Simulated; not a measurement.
# SiAsH₄ (doublet): correlated methods under varied settings at a displaced geometry (v2)

Aim: run SiAsH₄ (doublet) at one geometry under a spread of methods and options, and see what each costs and gives.

The runs use an electronic-structure code, Gaussian basis; the settings change from run to run.

23 further runs of the same task are left out: 1 for a known fault of the program, 8 that didn't finish, 14 set aside as unsound or not needed.

## 1. The geometry

The geometry is a PBE0/def2-TZVP stationary point (not a proven minimum) with its atoms shifted at random (size 0.100 Å). No spin-orbit coupling is included. The filled d shell of As may be among the frozen orbitals whatever the setting's name suggests; the logs give the count.

6 atoms, charge 0, spin multiplicity 2.

Atoms are counted from 1 here; the program's logs count them from 0.

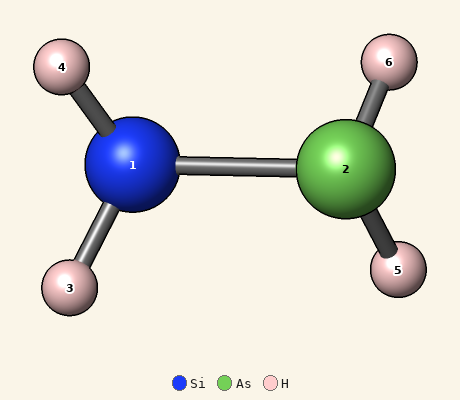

The geometry (silicon blue, arsenic green, hydrogen pink); atoms are numbered from 1 in the order of the file.

## 2. BCCD on ROHF/STO-3G

in.yaml reads:

```yaml
crystal:
  periodic: [false, false, false]
  atoms:
    - {symbol: Si, position_ang: [-0.007566, -0.003224, 1.674960]}
    - {symbol: As, position_ang: [0.009967, 0.005149, -0.662827]}
    - {symbol: H, position_ang: [0.590586, -1.237243, 2.218945]}
    - {symbol: H, position_ang: [0.673693, 1.127427, 2.237158]}
    - {symbol: H, position_ang: [-0.963933, -1.205682, -0.938840]}
    - {symbol: H, position_ang: [-0.830404, 1.022589, -0.919875]}
basis:
  gaussian: {orbitals: STO-3G}
magnetization: {spin_polarized: false, initial_magnetization: 1}
correlation: {method: bccd, electrons: outside_noble_gas}
scf: {lower_state_search: off}
output: {forces: true}
```

Started as:

```console
$ dft run in.yaml --threads 1 --pin off --events-out ev --progress --plain --max-ram 2393MiB
```

The log of the run (excerpt; [...] marks lines left out):

```text
Functional definition: HF
  name "HF"
  cite "Fock, Z. Phys. 61, 126 (1930) doi:10.1007/BF01340294"
  parent pbe
[...]
325 factors; integrals over basis functions are off by at most 3.5e-5 eV
[...]
mean field -67951.23620170 eV, -2497.1618714103 hartree, gradient 5.7e-6 eV, S^2 0.750000; 0 other end points of the search recorded, 0 dependent functions left out
19 core orbitals not correlated: weight in the atoms' cores, before any rotation towards them, 0.989 or more for the frozen orbitals, at most 0.005 for the correlated occupied ones
reference -67951.23620170 eV, -2497.1618714103 hartree; 7, 6 occupied and 5, 6 virtual orbitals, 325 factors
second order -1.60171319 eV of doubles, -0.00588800 eV of singles
cycle   1  -2.11792777 eV  change   -5.1e-1 eV  update   6.3e-2
[...]
cycle  11  -2.40686595 eV  change    2.4e-7 eV  update   1.9e-6
[...]
Total energy: -67953.64306765 eV, -2497.2503221026 hartree
Atom 0 at    -0.007566    -0.003224     1.674960 Å, force    -1.009424    -0.815775     0.048091 eV/Å
Atom 1 at     0.009967     0.005149    -0.662827 Å, force     2.616040    -4.332509     0.277468 eV/Å
Atom 2 at     0.590586    -1.237243     2.218945 Å, force     0.032695     0.465007    -0.357347 eV/Å
Atom 3 at     0.673693     1.127427     2.237158 Å, force     0.489457     0.359375    -0.006496 eV/Å
Atom 4 at    -0.963933    -1.205682    -0.938840 Å, force     0.750296     1.570900     0.512211 eV/Å
Atom 5 at    -0.830404     1.022589    -0.919875 Å, force    -2.879064     2.753002    -0.473928 eV/Å
Dipole moment:    -0.293253     0.032895     0.172432 e Å
Checks for a lower state left out: starts, cluster_reference, orbital_swaps, neighbouring_geometries, increment
```

It took 0.6 s on 1 thread of Arm Neoverse V2, shared host.

From the report: correlation -2.4069 eV; largest double amplitude 0.05.

## 3. HF/cc-pVDZ

Changes to in.yaml since step 2:

```diff
@@ -10,6 +10,6 @@
 basis:
-  gaussian: {orbitals: STO-3G}
-magnetization: {spin_polarized: false, initial_magnetization: 1}
-correlation: {method: bccd, electrons: outside_noble_gas}
-scf: {lower_state_search: off}
-output: {forces: true}
+  gaussian: {orbitals: cc-pVDZ}
+magnetization: {spin_polarized: true, initial_magnetization: 1}
+hamiltonian: {xc: hf}
+scf: {lower_state_search: light}
+output: {forces: true, orbitals: {seedname: orbitals}}
```

Same command.

The log of the run (excerpt; [...] marks lines left out):

```text
Functional definition: HF
  name "HF"
  cite "Fock, Z. Phys. 61, 126 (1930) doi:10.1007/BF01340294"
  parent pbe
[...]
684 factors; integrals over basis functions are off by at most 9.6e-4 eV
[...]
mean field -68718.88956747 eV, -2525.3726122682 hartree, gradient 9.9e-6 eV, S^2 0.758887; 0 other end points of the search recorded, 0 dependent functions left out
[...]
reference -68718.88956747 eV, -2525.3726122682 hartree; 26, 25 occupied and 39, 40 virtual orbitals, 684 factors
Total energy: -68718.88956747 eV, -2525.3726122682 hartree
Atom 0 at    -0.007566    -0.003224     1.674960 Å, force    -1.047797    -0.712550     0.218790 eV/Å
Atom 1 at     0.009967     0.005149    -0.662827 Å, force     2.884245    -4.574571    -0.026436 eV/Å
Atom 2 at     0.590586    -1.237243     2.218945 Å, force     0.162084    -0.252697    -0.056884 eV/Å
Atom 3 at     0.673693     1.127427     2.237158 Å, force     0.608311     0.948765     0.273537 eV/Å
Atom 4 at    -0.963933    -1.205682    -0.938840 Å, force     0.601594     1.048688     0.360053 eV/Å
Atom 5 at    -0.830404     1.022589    -0.919875 Å, force    -3.208437     3.542364    -0.769059 eV/Å
Dipole moment:    -0.139473     0.064855     0.031672 e Å
```

It took 1.5 s on 1 thread of Arm Neoverse V2, shared host.

From the report: ⟨S²⟩ of the determinant 0.759 (pure doublet: 0.75).

## 4. HF/6-31G

Changes to in.yaml since step 3:

```diff
@@ -10,6 +10,6 @@
 basis:
-  gaussian: {orbitals: cc-pVDZ}
-magnetization: {spin_polarized: true, initial_magnetization: 1}
+  gaussian: {orbitals: 6-31G}
+magnetization: {spin_polarized: false, initial_magnetization: 1}
 hamiltonian: {xc: hf}
-scf: {lower_state_search: light}
+scf: {lower_state_search: off}
 output: {forces: true, orbitals: {seedname: orbitals}}
```

The command is unchanged.

The log of the run (excerpt; [...] marks lines left out):

```text
Functional definition: HF
  name "HF"
  cite "Fock, Z. Phys. 61, 126 (1930) doi:10.1007/BF01340294"
  parent pbe
[...]
518 factors; integrals over basis functions are off by at most 5.3e-4 eV
[...]
mean field -68708.25074801 eV, -2524.9816428644 hartree, gradient 1.2e-6 eV, S^2 0.750000; 0 other end points of the search recorded, 0 dependent functions left out
[...]
reference -68708.25074801 eV, -2524.9816428644 hartree; 26, 25 occupied and 24, 25 virtual orbitals, 518 factors
Total energy: -68708.25074801 eV, -2524.9816428644 hartree
Atom 0 at    -0.007566    -0.003224     1.674960 Å, force    -0.934690    -0.722302     0.376966 eV/Å
Atom 1 at     0.009967     0.005149    -0.662827 Å, force     2.648834    -4.386825    -0.149136 eV/Å
Atom 2 at     0.590586    -1.237243     2.218945 Å, force     0.163096    -0.331244     0.021466 eV/Å
Atom 3 at     0.673693     1.127427     2.237158 Å, force     0.620530     1.031925     0.354669 eV/Å
Atom 4 at    -0.963933    -1.205682    -0.938840 Å, force     0.579822     0.990426     0.249642 eV/Å
Atom 5 at    -0.830404     1.022589    -0.919875 Å, force    -3.077592     3.418020    -0.853607 eV/Å
Dipole moment:    -0.211135     0.086084     0.084702 e Å
Checks for a lower state left out: stability, starts, cluster_reference, orbital_swaps, neighbouring_geometries, increment
```

It took 0.81 s on 1 thread of Arm Neoverse V2, shared host.

## 5. CCSD on UHF/STO-3G

Changes to in.yaml since step 4:

```diff
@@ -10,6 +10,6 @@
 basis:
-  gaussian: {orbitals: 6-31G}
-magnetization: {spin_polarized: false, initial_magnetization: 1}
-hamiltonian: {xc: hf}
-scf: {lower_state_search: off}
-output: {forces: true, orbitals: {seedname: orbitals}}
+  gaussian: {orbitals: STO-3G, point_charges: [{charge: 0.50, position_ang: [3.793, -0.147, 0.347]}]}
+magnetization: {spin_polarized: true, initial_magnetization: 1}
+correlation: {method: ccsd, electrons: all}
+accuracy: high
+output: {forces: true}
```

The command is unchanged.

The log of the run (excerpt; [...] marks lines left out):

```text
Functional definition: HF
  name "HF"
  cite "Fock, Z. Phys. 61, 126 (1930) doi:10.1007/BF01340294"
  parent pbe
[...]
469 factors; integrals over basis functions are off by at most 9.2e-9 eV
[...]
mean field -67951.35587673 eV, -2497.1662693866 hartree, gradient 8.0e-8 eV, S^2 0.753017; 0 other end points of the search recorded, 0 dependent functions left out
reference -67951.35587673 eV, -2497.1662693866 hartree; 26, 25 occupied and 5, 6 virtual orbitals, 469 factors
second order -1.71456580 eV of doubles, -0.00000000 eV of singles
cycle   1  -2.20804323 eV  change   -4.9e-1 eV  update   6.2e-2
[...]
cycle  21  -2.49872566 eV  change    1.3e-9 eV  update   2.8e-9
[...]
Total energy: -67953.85460239 eV, -2497.2580958610 hartree
Atom 0 at    -0.007566    -0.003224     1.674960 Å, force    -1.223036    -0.808853     0.116378 eV/Å
Atom 1 at     0.009967     0.005149    -0.662827 Å, force     2.517148    -4.326856     0.350149 eV/Å
Atom 2 at     0.590586    -1.237243     2.218945 Å, force     0.097411     0.485504    -0.390195 eV/Å
Atom 3 at     0.673693     1.127427     2.237158 Å, force     0.553406     0.335779    -0.039227 eV/Å
Atom 4 at    -0.963933    -1.205682    -0.938840 Å, force     0.851602     1.578566     0.503851 eV/Å
Atom 5 at    -0.830404     1.022589    -0.919875 Å, force    -2.759311     2.736954    -0.487695 eV/Å
Dipole moment:    -0.343261     0.029333     0.161509 e Å
```

Run time: 8.5 s. Hardware: 1 thread of Arm Neoverse V2, shared host.

From the report: ⟨S²⟩ of the determinant 0.753 (pure doublet: 0.75); correlation -2.4987 eV; T1 0.004; largest double amplitude 0.05.

## 6. MP2 on UHF/cc-pVDZ

Changes to in.yaml since step 5:

```diff
@@ -10,6 +10,5 @@
 basis:
-  gaussian: {orbitals: STO-3G, point_charges: [{charge: 0.50, position_ang: [3.793, -0.147, 0.347]}]}
+  gaussian: {orbitals: cc-pVDZ}
 magnetization: {spin_polarized: true, initial_magnetization: 1}
-correlation: {method: ccsd, electrons: all}
-accuracy: high
-output: {forces: true}
+correlation: {method: mp2, electrons: outside_noble_gas}
+scf: {lower_state_search: off}
```

Same command.

The log of the run (excerpt; [...] marks lines left out):

```text
Functional definition: HF
  name "HF"
  cite "Fock, Z. Phys. 61, 126 (1930) doi:10.1007/BF01340294"
  parent pbe
[...]
684 factors; integrals over basis functions are off by at most 9.6e-4 eV
[...]
mean field -68718.88956747 eV, -2525.3726122682 hartree, gradient 4.9e-6 eV, S^2 0.758887; 0 other end points of the search recorded, 0 dependent functions left out
19 core orbitals not correlated: weight in the atoms' cores, before any rotation towards them, 1.000 or more for the frozen orbitals, at most 0.000 for the correlated occupied ones
reference -68718.88956747 eV, -2525.3726122682 hartree; 7, 6 occupied and 39, 40 virtual orbitals, 684 factors
second order -5.41329436 eV of doubles, -0.00000000 eV of singles
Total energy: -68724.30286183 eV, -2525.5715471667 hartree
Checks for a lower state left out: stability, starts, cluster_reference, orbital_swaps, neighbouring_geometries, increment
```

Wall time 0.9 s (1 thread of Arm Neoverse V2, shared host).

From the report: ⟨S²⟩ of the determinant 0.759 (pure doublet: 0.75).

## 7. CCSD on ROHF/cc-pVDZ

Changes to in.yaml since step 6:

```diff
@@ -11,4 +11,4 @@
   gaussian: {orbitals: cc-pVDZ}
-magnetization: {spin_polarized: true, initial_magnetization: 1}
-correlation: {method: mp2, electrons: outside_noble_gas}
+magnetization: {spin_polarized: false, initial_magnetization: 1}
+correlation: {method: ccsd, electrons: valence}
 scf: {lower_state_search: off}
```

Same command.

The log of the run (excerpt; [...] marks lines left out):

```text
Functional definition: HF
  name "HF"
  cite "Fock, Z. Phys. 61, 126 (1930) doi:10.1007/BF01340294"
  parent pbe
[...]
684 factors; integrals over basis functions are off by at most 9.6e-4 eV
[...]
mean field -68718.83245558 eV, -2525.3705134448 hartree, gradient 3.2e-6 eV, S^2 0.750000; 0 other end points of the search recorded, 0 dependent functions left out
14 core orbitals not correlated: weight in the atoms' cores, before any rotation towards them, 1.000 or more for the frozen orbitals, at most 0.000 for the correlated occupied ones
reference -68718.83245558 eV, -2525.3705134448 hartree; 12, 11 occupied and 39, 40 virtual orbitals, 684 factors
second order -5.96998398 eV of doubles, -0.03380703 eV of singles
cycle   1  -6.78766263 eV  change   -7.8e-1 eV  update   7.5e-2
[...]
cycle  10  -7.12250720 eV  change   -6.1e-6 eV  update   1.9e-5
Total energy: -68725.95496277 eV, -2525.6322607565 hartree
Checks for a lower state left out: stability, starts, cluster_reference, orbital_swaps, neighbouring_geometries, increment
```

It took 3.7 s on 1 thread of Arm Neoverse V2, shared host.

From the report: correlation -7.1225 eV; T1 0.016; largest double amplitude 0.03.

## 8. NEVPT2(3,2)/STO-3G

Changes to in.yaml since step 7:

```diff
@@ -10,5 +10,4 @@
 basis:
-  gaussian: {orbitals: cc-pVDZ}
+  gaussian: {orbitals: STO-3G}
 magnetization: {spin_polarized: false, initial_magnetization: 1}
-correlation: {method: ccsd, electrons: valence}
-scf: {lower_state_search: off}
+correlation: {method: sc_nevpt2, electrons: outside_noble_gas, active_space: {window: {electrons: 3, orbitals: 2}}}
```

The command is unchanged.

The log of the run:

```text
Functional definition: HF
  name "HF"
  cite "Fock, Z. Phys. 61, 126 (1930) doi:10.1007/BF01340294"
  parent pbe
  exchange = exact_x
  correlation = 0
325 factors; integrals over basis functions are off by at most 3.5e-5 eV
mean field evaluation 1: about -67950.6910 eV, gradient 7.8e0 eV
mean field evaluation 2: about -67950.7024 eV, gradient 7.8e0 eV
mean field evaluation 4: about -67951.2338 eV, gradient 5.0e-1 eV
mean field evaluation 8: about -67951.2362 eV, gradient 1.7e-6 eV
mean field -67951.23620170 eV, -2497.1618714103 hartree, gradient 5.7e-6 eV, S^2 0.750000; 0 other end points of the search recorded, 0 dependent functions left out
reference -67951.23620170 eV, -2497.1618714103 hartree; 26, 25 occupied and 5, 6 virtual orbitals, 325 factors
state -67951.23620170 eV, -2497.1618714103 hartree
state -67951.23620170 eV, -2497.1618714103 hartree; corrected -67952.82562889 eV, -2497.2202817823 hartree
WARN: 1 active orbitals are nearly empty or full. The corrections depend on them more than the energy does, and are more stable in an active space without them
Total energy: -67952.82562889 eV, -2497.2202817823 hartree
```

It took 0.42 s on 1 thread of Arm Neoverse V2, shared host.

From the report: 2 determinants; active occupations 2.00, 1.00. The report marks this result as in doubt.

## 9. CCSD(T) on UHF/6-31G

Changes to in.yaml since step 8:

```diff
@@ -10,4 +10,5 @@
 basis:
-  gaussian: {orbitals: STO-3G}
-magnetization: {spin_polarized: false, initial_magnetization: 1}
-correlation: {method: sc_nevpt2, electrons: outside_noble_gas, active_space: {window: {electrons: 3, orbitals: 2}}}
+  gaussian: {orbitals: 6-31G, point_charges: [{charge: 0.50, position_ang: [5.024, -0.220, 0.129]}]}
+magnetization: {spin_polarized: true, initial_magnetization: 1}
+correlation: {method: ccsd_t, electrons: outside_noble_gas}
+scf: {lower_state_search: full}
```

Launched as before.

The log of the run (excerpt; [...] marks lines left out):

```text
Functional definition: HF
  name "HF"
  cite "Fock, Z. Phys. 61, 126 (1930) doi:10.1007/BF01340294"
  parent pbe
[...]
518 factors; integrals over basis functions are off by at most 5.3e-4 eV
[...]
mean field -68708.36012487 eV, -2524.9856623899 hartree, gradient 8.1e-6 eV, S^2 0.756546; 3 other end points of the search recorded, 0 dependent functions left out
19 core orbitals not correlated: weight in the atoms' cores, before any rotation towards them, 0.999 or more for the frozen orbitals, at most 0.000 for the correlated occupied ones
reference -68708.36012487 eV, -2524.9856623899 hartree; 7, 6 occupied and 24, 25 virtual orbitals, 518 factors
second order -2.73910031 eV of doubles, -0.00000000 eV of singles
cycle   1  -3.32420846 eV  change   -5.9e-1 eV  update   6.7e-2
[...]
cycle  10  -3.61350098 eV  change   -4.1e-6 eV  update   1.0e-5
perturbative correction -0.06086362 eV, -0.0022366969 hartree
Total energy: -68712.03448947 eV, -2525.1206927983 hartree
```

Run time: 1.9 s. Hardware: 1 thread of Arm Neoverse V2, shared host.

From the report: ⟨S²⟩ of the determinant 0.757 (pure doublet: 0.75); correlation -3.6744 eV; T1 0.013; largest double amplitude 0.04.

## 10. CISD/cc-pVDZ

Changes to in.yaml since step 9:

```diff
@@ -10,5 +10,5 @@
 basis:
-  gaussian: {orbitals: 6-31G, point_charges: [{charge: 0.50, position_ang: [5.024, -0.220, 0.129]}]}
-magnetization: {spin_polarized: true, initial_magnetization: 1}
-correlation: {method: ccsd_t, electrons: outside_noble_gas}
-scf: {lower_state_search: full}
+  gaussian: {orbitals: cc-pVDZ}
+magnetization: {spin_polarized: false, initial_magnetization: 1}
+correlation: {active_space: {ras: {orbitals: [11, 1, 39], electrons: 23, max_holes: 2, max_particles: 2}, fixed_orbitals: true}}
+output: {forces: true}
```

Launched as before.

The log of the run (excerpt; [...] marks lines left out):

```text
Functional definition: HF
  name "HF"
  cite "Fock, Z. Phys. 61, 126 (1930) doi:10.1007/BF01340294"
  parent pbe
[...]
684 factors; integrals over basis functions are off by at most 9.6e-4 eV
[...]
mean field -68718.83245558 eV, -2525.3705134448 hartree, gradient 3.2e-6 eV, S^2 0.750000; 0 other end points of the search recorded, 0 dependent functions left out
reference -68718.83245558 eV, -2525.3705134448 hartree; 26, 25 occupied and 39, 40 virtual orbitals, 684 factors
state -68725.28274492 eV, -2525.6075572060 hartree
[...]
Total energy: -68725.28274492 eV, -2525.6075572060 hartree
Atom 0 at    -0.007566    -0.003224     1.674960 Å, force    -1.089215    -0.694202     0.069460 eV/Å
Atom 1 at     0.009967     0.005149    -0.662827 Å, force     2.986635    -4.482974     0.055000 eV/Å
Atom 2 at     0.590586    -1.237243     2.218945 Å, force     0.177676    -0.266428    -0.037825 eV/Å
Atom 3 at     0.673693     1.127427     2.237158 Å, force     0.616361     0.946550     0.288452 eV/Å
Atom 4 at    -0.963933    -1.205682    -0.938840 Å, force     0.524852     1.006061     0.363171 eV/Å
Atom 5 at    -0.830404     1.022589    -0.919875 Å, force    -3.216310     3.490992    -0.738258 eV/Å
Dipole moment:    -0.126991     0.057152    -0.006822 e Å
```

Run time: 1.8 min. Hardware: 1 thread of Arm Neoverse V2, shared host; peak memory 0.49 GiB.

From the report: 471,951 determinants.

## 11. All runs side by side

Where basis and cores are those of an earlier UCCSDT(Q)/cc-pVDZ run (-68725.6730 eV), and the state is the same kind, the miss against it is given. † marks a result that the program doubts.

| level | correlated | functions | energy (eV) | from UCCSDT(Q) (meV) | time |
| --- | --- | --- | --- | --- | --- |
| BCCD on ROHF/STO-3G | outside noble gas | 31 | -67953.6431 |  | 0.6 s |
| HF/cc-pVDZ |  | 65 | -68718.8896 | 6783.5 | 1.5 s |
| HF/6-31G |  | 50 | -68708.2507 |  | 0.81 s |
| CCSD on UHF/STO-3G (beside a point charge) | all | 31 | -67953.8546 |  | 8.5 s |
| MP2 on UHF/cc-pVDZ | outside noble gas | 65 | -68724.3029 | 1370.2 | 0.9 s |
| CCSD on ROHF/cc-pVDZ | valence | 65 | -68725.9550 |  | 3.7 s |
| NEVPT2(3,2)/STO-3G † | outside noble gas | 31 | -67952.8256 |  | 0.42 s |
| CCSD(T) on UHF/6-31G (beside a point charge) | outside noble gas | 50 | -68712.0345 |  | 1.9 s |
| CISD/cc-pVDZ | valence | 65 | -68725.2827 |  | 1.8 min |

## 12. Outcome

```
quantity                         value
    runs                             9
quickest  NEVPT2(3,2)/STO-3G †, 0.42 s
 slowest         CISD/cc-pVDZ, 1.8 min
```

Total energies in different bases, with other cores or another treatment of relativity can't be set against each other. CISD/cc-pVDZ took 255 times as long as NEVPT2(3,2)/STO-3G †; the jobs differ in more than the method. Hartree-Fock, CASSCF and CASCI lack dynamic correlation by design.
